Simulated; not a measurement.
# The hydrogen on a lattice site H_O in CaO (Fm-3m) at charge −1, part 2 of 2

Wanted: the geometry of H_O at charge −1 in CaO (Fm-3m), and the states that it brings. We take a cell of 54 host atoms with 1 O taken out and 1 H put in.

Plane-wave PAW DFT, r2SCAN; relaxation and single points of a defect supercell at fixed charge in a uniform background.

So far: The structure; Geometry, r2SCAN.

**3. Single point**

Level of this step: plane-wave PAW DFT, r2SCAN; single point of a charged defect supercell on the structure relaxed with r2SCAN; PAW set soft_1.

The relaxed structure is kept and the sampling changed to a 2×2×2 shifted mesh. This run also reports how far each state near the gap is spread.

The sampling is now a 2×2×2 shifted mesh.

File qm1.point/input.yaml:

```yaml
crystal:
  checkpoint: "../qm1.relax.run"
  host: checkpoint
total_charge: -1
basis:
  ecutwfc: 500
  xc_grid: 2
hamiltonian:
  xc: r2scan
  pseudopotentials: { kind: paw, paw: { folder: soft_1 } }
kpoints:
  mp_grid: { grid: [2, 2, 2], shift: [0.5, 0.5, 0.5] }
scf:
  occupations: { method: fermi_dirac, width: 0.01 }
  max_iter: 100
output:
  forces: true
  eigenvalues: true
  charged_corrections:
    epsilon: 3.85
    static_epsilon: 16.67
    defect_position: [0.5, 0.5, 0.5]
  eigenstates: { localisation: true }
  populations: true
  band_densities: [{ bands: [v1, v1] }, { bands: [c1, c1] }]
  write_density: true
  write_potential: true
  volumetric_format: npy
  elf: true
checkpoint:
  read: "../qm1.relax.run"
  write: "../qm1.point.run"
  compress: false
  write_wavefunctions: false
  write_every: 100000
```

Launch:

```console
$ dft run input.yaml --threads 4 --pin off --max-ram 15073MiB --backend cpu --events-out ev --progress --plain --runs-dir out
```

Numbers of over 12 decimals in the logs are rounded to 6 here.

Log:

```text
[...]
crystal.checkpoint: the structure is that of <dir>, a `relax` run, at its step 9: its result, under r2scan at a charge of -1 e; 54 atoms read, 0 with a starting moment; crystal.structure_sha256 for this input is
[...]
Crystal: 54 atoms, lattice volume = 744.345 Å³
Basis set: ecut = 500 eV, 18883 PW (Γ), exchange–correlation on 150×150×150 points (8 copies of the dense FFT grid, shifted against one another)
Bands: 268, of which v1, the nominal top of the filled ones, is band 214 counted from 1 (213 counted from 0)
Symmetry: 1 space group operations
[...]
k-points: 4 of 8 (time reversal used)
[...]
SCF iter   8: F=-64071.902750 eV  HF=-64071.902750 eV  |F-HF|=1.50e-8  |Δ(HF+E_count)|=   8.48e-9  Δρ=2.19e-6  dr2=2.81e-8  dr2_τ=1.21e-9  ethr=2.34e-11  ⟨swp⟩=7.0  Hψ=5048  notcnv=0
SCF 1 converged in 8 iterations: F = -64071.902750 eV  dr2 = 2.81e-8
[...]
SCF converged after 8 iterations
Free energy (F): -64071.902750 eV
[...]
Internal energy: -64071.899945 eV  (E = F + TS)
E sigma→0 (E₀):  -64071.901348 eV
Entropy (-TS):   -0.002804 eV (-0.052 meV/atom)
Fermi energy:    11.989722 eV
[...]
--- Forces (eV/Å), atoms counted from 1 ---
  atom   1  Ca     0.00420979    -0.01309403     0.00806393
  atom   2  O     -0.04305102    -0.02353213    -0.04517928
  [... 13 atoms left out ...]
  atom  16  O      0.00415276    -0.00046391     0.01032144
  [... 11 atoms left out ...]
  atom  28  H      0.00089526    -0.00081883    -0.00057474
  atom  29  Ca     0.06145496     0.05618029    -0.09857233
  [... 2 atoms left out ...]
  atom  32  O      0.01326929    -0.00010934     0.00169642
  atom  33  Ca     0.04504831    -0.06485111     0.04788352
  [... 1 atom left out ...]
  atom  35  Ca     0.07682214    -0.05584623    -0.05196680
  [... 8 atoms left out ...]
  atom  44  O      0.01489325    -0.00811656    -0.01236318
  atom  45  Ca    -0.09145482     0.05372263     0.06126654
  [... 1 atom left out ...]
  atom  47  Ca    -0.05691628     0.10036989    -0.05764169
  [... 3 atoms left out ...]
  atom  51  Ca    -0.04966416    -0.05577518     0.07731496
  [... 3 atoms left out ...]
  max |Σ_I F_I| component: 3.81e-2 eV/Å
--- Charged-cell corrections in eV (Makov–Payne, q = -1.000 e, ε = 3.850 of the electrons, 16.670 with the ions) ---
[...]
E_corr1          = +0.595995  (monopole, q²α_M/2εL)
  F Makov-Payne    = n/a  (the rows are of the electrons' constant alone; dft place-levels tells what screens the charge)
[...]
--- Band table (eV) ---
[...]
[... further k-points left out ...]
--- Löwdin populations: 54 sites ---
  site symbol       q [e]
     0     Ca      8.3324
     1      O      7.3695
  [... 13 atoms left out ...]
    15      O      7.3664
  [... 11 atoms left out ...]
    27      H      1.6595
    28     Ca      8.3461
  [... 2 atoms left out ...]
    31      O      7.3664
    32     Ca      8.3455
  [... 1 atom left out ...]
    34     Ca      8.3457
  [... 8 atoms left out ...]
    43      O      7.3663
    44     Ca      8.3460
  [... 1 atom left out ...]
    46     Ca      8.3462
  [... 3 atoms left out ...]
    50     Ca      8.3457
  [... 3 atoms left out ...]
  spilling = 0.022629 (of n_electrons = 428.000000)
--- Band densities, each state counted as filled ---
  window                                       electrons  max residual (eV)  cut levels
  bands: [v1, v1]                               2.000000             3.3e-9           0
  bands: [c1, c1]                               2.000000             2.6e-4           1
```

Wall time 2 min (4 threads of Arm Neoverse V1, shared host); peak memory 4.7 GiB; 7.6 min of CPU time.

Reading the cycles: dr2 is the Hartree energy of the density residual (eV), the measure of convergence; HF is the Harris–Foulkes estimate of the energy, which meets the free energy F at convergence.

Under r2SCAN at a 2×2×2 shifted mesh the largest force component on this structure is 0.14 eV/Å, so it isn't at rest in these settings.

States next to the filling edge at the first k-point, on the run's own zero (eigenstates.tsv). The participation number counts the atoms that a state is spread over, of 54; bands count from 0.

| spin | band | energy (eV) | occupation | participation | largest share on | share |
| --- | --- | --- | --- | --- | --- | --- |
| both | 208 | 6.955 | 2.00 | 21.1 | O52 | 0.10 |
| both | 209 | 6.987 | 2.00 | 19.5 | O8 | 0.08 |
| both | 210 | 7.096 | 2.00 | 25.6 | O8 | 0.06 |
| both | 211 | 7.217 | 2.00 | 24.1 | O52 | 0.06 |
| both | 212 | 7.217 | 2.00 | 24.0 | O8 | 0.06 |
| both | 213 | 11.964 | 1.86 | 43.1 | Ca1 | 0.04 |
| both | 214 | 12.023 | 0.07 | 46.1 | Ca1 | 0.03 |
| both | 215 | 12.023 | 0.07 | 46.1 | Ca1 | 0.03 |
| both | 216 | 12.440 | 0.00 | 39.0 | H28 | 0.06 |
| both | 217 | 12.477 | 0.00 | 45.1 | Ca47 | 0.03 |
| both | 218 | 12.477 | 0.00 | 45.1 | Ca53 | 0.03 |

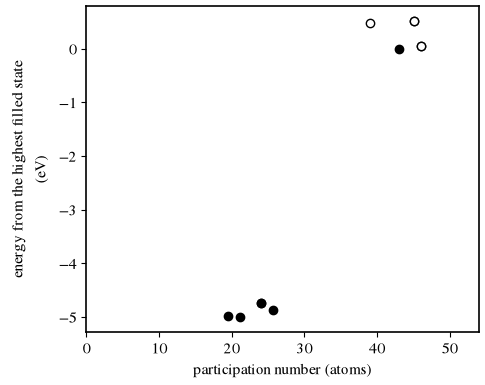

States next to the filling edge at the first k-point: energy against spread. Filled marks are occupied, open marks empty.

Under r2SCAN at the first k-point of a 2×2×2 shifted mesh, the highest filled state is spread over 43 of 54 atoms, and the lowest empty one, 0.06 eV above it, is spread over 46 of 54 atoms.

Löwdin populations of the atoms near the centre, and their excess over far atoms of the same element, which can also hold differences between inequivalent host sites (the log counts sites from 0):

| atom | distance from the centre (Å) | electrons | excess |
| --- | --- | --- | --- |
| H28 | 0.00 | 1.659 | - |
| Ca45 | 2.48 | 8.346 | 0.011 |
| Ca51 | 2.48 | 8.346 | 0.011 |
| Ca29 | 2.48 | 8.346 | 0.011 |
| Ca47 | 2.48 | 8.346 | 0.011 |
| Ca33 | 2.48 | 8.345 | 0.011 |
| Ca35 | 2.49 | 8.346 | 0.011 |
| O32 | 3.36 | 7.366 | 0.000 |

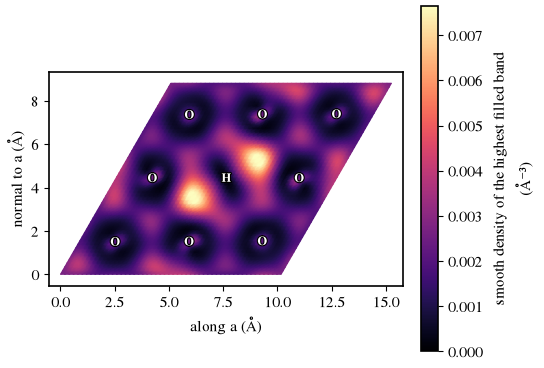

Smooth density of the highest filled band in the ac plane at fractional y = 0.500, through the centre, with atoms of O and H within 0.45 Å of it.

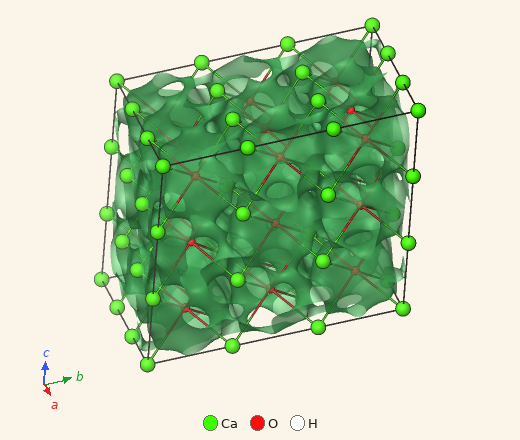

Surface of smooth density of the highest filled band = 0.0026 Å⁻³, which holds about 70 % of the integral of its size. Bonds to atoms that aren't drawn are left out.

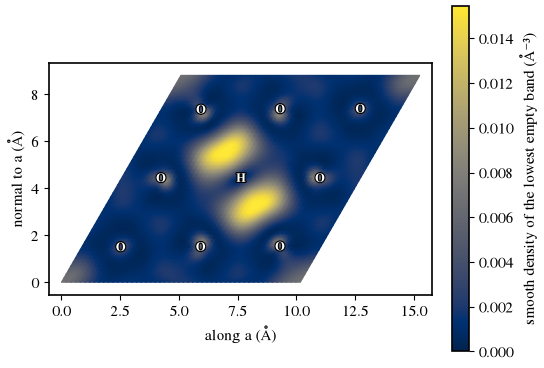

Smooth density of the lowest empty band in the ac plane at fractional y = 0.500, through the centre, with atoms of O and H within 0.45 Å of it.

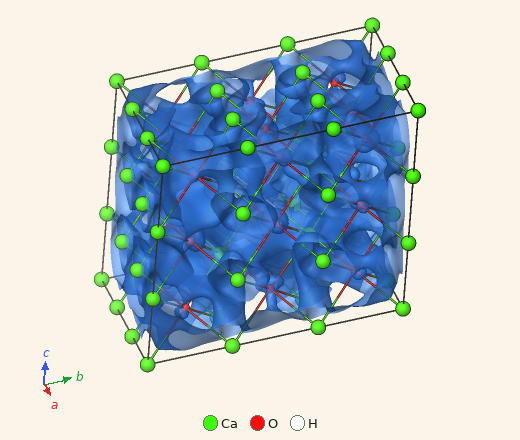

Surface of smooth density of the lowest empty band = 0.0024 Å⁻³, which holds about 70 % of the integral of its size. Bonds to atoms that aren't drawn are left out.

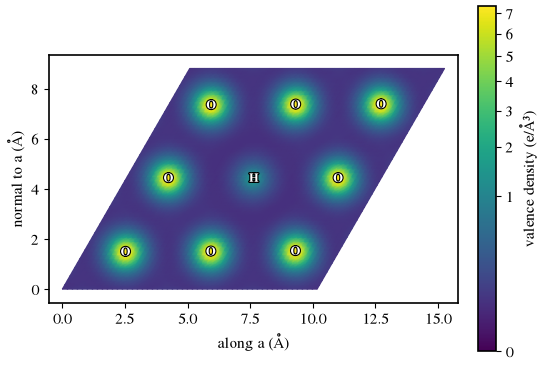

Valence density in the ac plane at fractional y = 0.500, through the centre, with atoms of O and H within 0.45 Å of it. It is the smooth field of the valence electrons, not physical close to the nuclei. The colour scale is stretched toward low values.

From the caveats of place-levels on the r2SCAN run of this state at a 2×2×2 shifted mesh, each cut to its opening words:

- charge −1: it parts from the run at its places by a charge that spreads by about 4 Å along one vector (1.4 Å or more is wide), by its potential at epsilon 3.85, taken for [...]
- charge −1: a band-filling correction moves a carrier to the host's band edge, which changes its energy by -0.364 eV
- charge −1: its alignment with the host at atomic sites is doubtful: the cell is too small to show whether the defect's potential has decayed: take a larger one
- charge −1: the host's ions (past the first shell or, of a walk that freed a part, those that it held) aren't shown at rest: they stand up to 0.032 Å off their sites, 0.41 [...]

**4. What came out**

| Property | Result |
| --- | --- |
| charge | −1 |
| total moment | none, the run has no spin polarisation |
| energy gained in the first finished relaxation of this state as set up | 0.84 eV, from the randomly displaced start |
| largest displacement from the ideal sites | 0.09 Å |
| neighbours of H28 | Ca 2.48, Ca 2.48, Ca 2.48, Ca 2.48, Ca 2.49, Ca 2.49 Å |
| move of H28 off its site | 0.00 Å |
| highest filled state at the first k-point | spread over 43 of 54 atoms |
| lowest empty state at the first k-point | 0.06 eV above it, spread over 46 of 54 atoms |

At charge −1 the cell relaxes by 0.84 eV from its start (a figure that depends in part on that start) in its first finished relaxation; after the last one (r2SCAN) atoms stand up to 0.09 Å from the ideal sites; at the first k-point the highest filled state is spread over 43 of 54 atoms and the lowest empty one lies 0.06 eV above it. place-levels (r2SCAN) holds charge −1 at 0 μB (lowest) and 2 μB (0.25 eV over the lowest), and puts (0/−1) at 4.24 eV (with band filling) above the valence top, with a gap of 4.20 eV. The energy fell by 0.845 eV from the randomly displaced start; against the sites as typed, Ca33 ends farthest off, by 0.09 Å, once the mean shift is taken out. Against a neutral run at the same places, place-levels reads the difference in charge as wide (4.01 Å where it is widest against the cell, wide from 1.44 Å); the carrier so read can be that of either run. Under r2SCAN at a 2×2×2 shifted mesh, the place-levels run that reads this state adds a band-filling term of -0.36 eV, which it does where it finds carriers beyond a band edge of the host. Keep in mind: r2SCAN makes the gap too small and tends to spread out bound carriers; force components of up to 0.14 eV/Å remain in a run at the final settings.

[Logs are printed without paths, hosts, clocks, repeated set-up lines and the standing remarks that a program may print on its own settings, such as how far it seeks lower states.]

[Hosts, paths, dates, database ids (printed as entryN), source tags and the programs' standing remarks are cut or masked in the printed files.]

[A defect's name tells the site on which it was built; relaxed atoms can leave that site.]

[For some hosts the program warned that the k-mesh of the response run may be too coarse for force constants and the static dielectric constant; such warnings are not shown here.]
